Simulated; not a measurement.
# Cl₂FH₃OSi₂: reading failed and doubtful runs

3 inputs were typed for Cl₂FH₃OSi₂. Each is run as it stands; the log then has to tell whether the result can be used.

Method: the settings change from run to run; program: unnamed code, Gaussian basis.

**1. The relaxed structure**

The structure was relaxed beforehand with PBE0-D4 in a triple-zeta def2 set.

SMILES `F[SiH](Cl)O[SiH2]Cl`, 9 atoms, charge 0, spin multiplicity 1.

Atoms are counted from 1 here; the program's logs count them from 0.

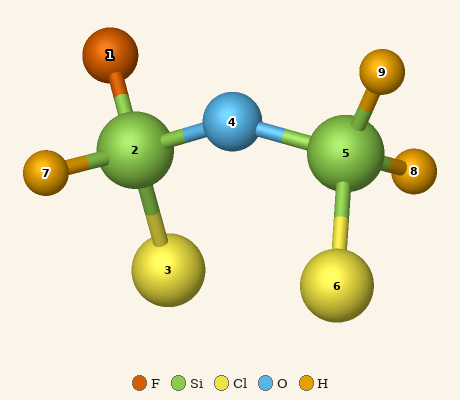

The geometry (fluorine orange, silicon green, chlorine yellow, oxygen blue, hydrogen amber); atoms are numbered from 1 in the order of the file.

**2. Input 1**

The input, in.yaml:

```yaml
crystal:
  periodic: [false, false, false]
  atoms:
    - {symbol: F, position_ang: [1.239942, -2.413345, 0.398148]}
    - {symbol: Si, position_ang: [1.302681, -0.874932, 0.037154]}
    - {symbol: Cl, position_ang: [1.467351, -0.708918, -1.981482]}
    - {symbol: O, position_ang: [-0.064090, -0.187070, 0.544909]}
    - {symbol: Si, position_ang: [-1.351087, 0.749774, 0.183175]}
    - {symbol: Cl, position_ang: [-0.714406, 2.632992, -0.296720]}
    - {symbol: H, position_ang: [2.472147, -0.282834, 0.694021]}
    - {symbol: H, position_ang: [-2.068417, 0.201519, -0.984992]}
    - {symbol: H, position_ang: [-2.195622, 0.836413, 1.388687]}
basis:
  gaussian: {orbitals: def2-TZVP}
magnetization: {spin_polarized: true, initial_magnetization: 1}
hamiltonian: {xc: {name: HF}}
output: {forces: true}
```

Started as:

```console
dft run in.yaml --threads 4 --pin off --events-out ev --progress --plain --max-ram 10444MiB
```

The program printed:

```text
Error: a molecule whose nuclei and cores have a total charge of 82 cannot have a net charge of 0 together with 1 unpaired electrons
```

It took 0.05 s on 4 threads of Arm Neoverse V1, shared host.

Diagnosis: Refused before any calculation. The number of unpaired electrons doesn't fit the electron count. To mend it, make charge and initial_magnetization agree: an even electron count takes an even number of unpaired electrons.

**3. Input 2**

The input, in.yaml:

```yaml
crystal:
  periodic: [false, false, false]
  atoms:
    - {symbol: F, position_ang: [2.727872, -5.309359, 0.875925]}
    - {symbol: Si, position_ang: [2.865898, -1.924850, 0.081740]}
    - {symbol: Cl, position_ang: [3.228171, -1.559619, -4.359261]}
    - {symbol: O, position_ang: [-0.140997, -0.411554, 1.198800]}
    - {symbol: Si, position_ang: [-2.972392, 1.649503, 0.402985]}
    - {symbol: Cl, position_ang: [-1.571692, 5.792582, -0.652784]}
    - {symbol: H, position_ang: [5.438724, -0.622235, 1.526847]}
    - {symbol: H, position_ang: [-4.550518, 0.443341, -2.166982]}
    - {symbol: H, position_ang: [-4.830367, 1.840108, 3.055111]}
basis:
  gaussian: {orbitals: def2-SVP}
hamiltonian: {xc: {name: r2SCANh}, dispersion: d3bjatm}
output: {forces: true}
```

The command is unchanged.

The program printed:

```text
Functional definition: r2SCANh
  name "r2SCANh"
  cite "Bursch, Neugebauer, Ehlert & Grimme, J. Chem. Phys. 156, 134105 (2022) doi:10.1063/5.0086040"
  cite "Furness, Kaplan, Ning, Perdew & Sun, J. Phys. Chem. Lett. 11, 8208 (2020) doi:10.1021/acs.jpclett.0c02405"
  cite "Furness, Kaplan, Ning, Perdew & Sun, J. Phys. Chem. Lett. 11, 9248 (2020) doi:10.1021/acs.jpclett.0c03077"
  parent r2scan
  parameter a = 0.1
  parameter k0 = 0.174
  parameter k1 = 0.065
  parameter a1 = 4.9479
  exchange = (1 - a)*r2scan_x(k0 = k0, k1 = k1, a1 = a1) + a*exact_x
  correlation = r2scan_c
1077 factors; integrals over basis functions are off by at most 1.1e-4 eV
mean field evaluation 1: about -45509.8635 eV, gradient 1.0e2 eV
mean field evaluation 2: about -44761.5260 eV, gradient 2.4e2 eV
mean field evaluation 4: about -45248.9043 eV, gradient 2.3e2 eV
mean field evaluation 8: about -45557.5809 eV, gradient 1.2e1 eV
mean field evaluation 16: about -45559.6371 eV, gradient 3.6e-1 eV
mean field evaluation 32: about -45559.6846 eV, gradient 6.9e-2 eV
mean field evaluation 64: about -45559.6848 eV, gradient 6.9e-9 eV
mean field evaluation 96: about -45529.7949 eV, gradient 7.4e1 eV
mean field evaluation 128: about -45559.6839 eV, gradient 1.1e-1 eV
mean field evaluation 160: about -45559.6836 eV, gradient 5.8e-2 eV
mean field evaluation 192: about -45548.4813 eV, gradient 4.0e1 eV
mean field evaluation 224: about -45558.8510 eV, gradient 8.4e0 eV
mean field evaluation 256: about -45559.6662 eV, gradient 8.8e-2 eV
mean field evaluation 288: about -45559.6743 eV, gradient 9.9e-1 eV
mean field evaluation 320: about -45559.6635 eV, gradient 2.3e-1 eV
mean field evaluation 352: about -45559.6321 eV, gradient 5.3e-1 eV
mean field evaluation 384: about -45559.6781 eV, gradient 4.7e-2 eV
mean field evaluation 416: about -45559.6874 eV, gradient 6.4e-7 eV
Error: SIGTERM received: run cancelled behind 418 evaluations of the mean field
```

Run time: 91 s. Hardware: 4 threads of Arm Neoverse V1, shared host.

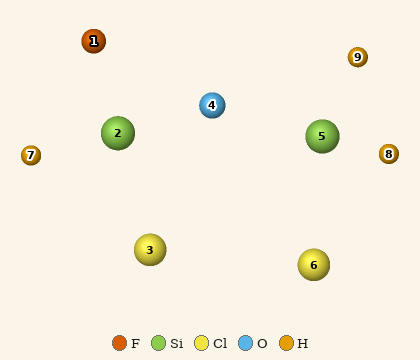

The geometry of this input.

**Diagnosis.** The run hit its time limit. The geometry is stretched to more than twice its size. The shortest distance is 3.23 Å (Si2–H7), against 1.47 Å in the relaxed molecule. Cure: use the relaxed coordinates.

**4. Input 3**

The input, in.yaml:

```yaml
crystal:
  periodic: [true, true, true]
  atoms:
    - {symbol: F, position_ang: [1.239942, -2.413345, 0.398148]}
    - {symbol: Si, position_ang: [1.302681, -0.874932, 0.037154]}
    - {symbol: Cl, position_ang: [1.467351, -0.708918, -1.981482]}
    - {symbol: O, position_ang: [-0.064090, -0.187070, 0.544909]}
    - {symbol: Si, position_ang: [-1.351087, 0.749774, 0.183175]}
    - {symbol: Cl, position_ang: [-0.714406, 2.632992, -0.296720]}
    - {symbol: H, position_ang: [2.472147, -0.282834, 0.694021]}
    - {symbol: H, position_ang: [-2.068417, 0.201519, -0.984992]}
    - {symbol: H, position_ang: [-2.195622, 0.836413, 1.388687]}
basis:
  gaussian: {orbitals: aug-cc-pVDZ, fitting: {mean_field: cc-pVTZ-jkfit}}
hamiltonian: {xc: {name: RPBE}}
accuracy: high
scf: {lower_state_search: off}
output: {forces: true}
```

Same command.

The program printed:

```text
Error: YAML parse error: error: line 2 column 3: crystal: missing field `lattice` (a structure is typed as `lattice` and `atoms`, a molecule's as `atoms` in Å alone, or read from a run's directory, `checkpoint`)
 --> <input>:2:3
  |
1 | crystal:
2 |   periodic: [true, true, true]
  |   ^ crystal: missing field `lattice` (a structure is typed as `lattice` and `atoms`, a molecule's as `atoms` in Å alone, or read from a run's directory, `checkpoint`)
3 |   atoms:
4 |     - {symbol: F, position_ang: [1.239942, -2.413345, 0.398148]}
  |
```

Run time: 0.05 s. Hardware: 4 threads of Arm Neoverse V1, shared host.

**Diagnosis.** The program refused the input. The molecule is marked periodic without a cell. To mend it, set periodic to false, or give a lattice.

**5. Summary**

```
input             level    ended                                                            cause    time
    1      HF/def2-TZVP  refused  the number of unpaired electrons doesn't fit the electron count  0.05 s
    2  r2SCANh/def2-SVP  timeout            the geometry is stretched to more than twice its size    91 s
    3  RPBE/aug-cc-pVDZ  refused                   the molecule is marked periodic without a cell  0.05 s
```

In words: 2 refused, 1 timeout. A refusal costs next to no computing time.
